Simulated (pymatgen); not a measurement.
# LiCu₂O₂: X-ray and neutron lines compared

LiCu₂O₂, tetragonal, space group P4₂/nmc (No. 137), a = 5.676 Å and c = 12.366 Å (computed by DFT). Both patterns were computed from this one structure by kinematic theory, for Cu Kα radiation (1.5418 Å) and neutrons of 2.0775 Å (nuclear scattering alone). The axis Q = 4π sin θ/λ doesn’t depend on the wavelength, so lines of the same planes stand at the same place.

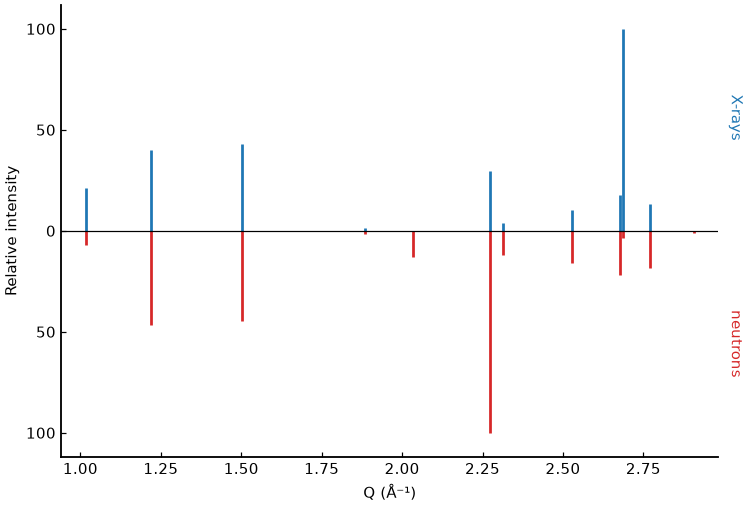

In the range that both cover, (203) (d = 2.337 Å) is the strongest line with X-rays and (201) (d = 2.766 Å) with neutrons. (201) goes from 30 % with X-rays to 100 % with neutrons. (203) goes from 100 % with X-rays to 4 % with neutrons. X-rays scatter from electrons, so Cu with 29 of them outweighs Li with 3, and the atoms' scattering falls off towards high Q. Neutrons scatter from nuclei, without such a fall-off, and with scattering lengths that have nothing to do with the number of electrons: 7.7 fm for Cu, 5.8 fm for O and −1.9 fm for Li. The negative sign of Li means a phase opposite to that of the other nuclei. The X-ray pattern was computed with the atoms at rest, the neutron pattern with B factors of 1.0 to 1.5 Å². Both patterns are scaled to their strongest line in the range shown; lines under about 1 % are missing. The run says nothing on whether this crystal structure is the stable one.

Wall times of the underlying runs (pymatgen, LiCu2O2), all on 1 thread of Arm Neoverse N1, shared host:

| run | wall time |
| --- | --- |
| X-ray powder pattern | 3.2 s |
| neutron powder pattern | 3.3 s |
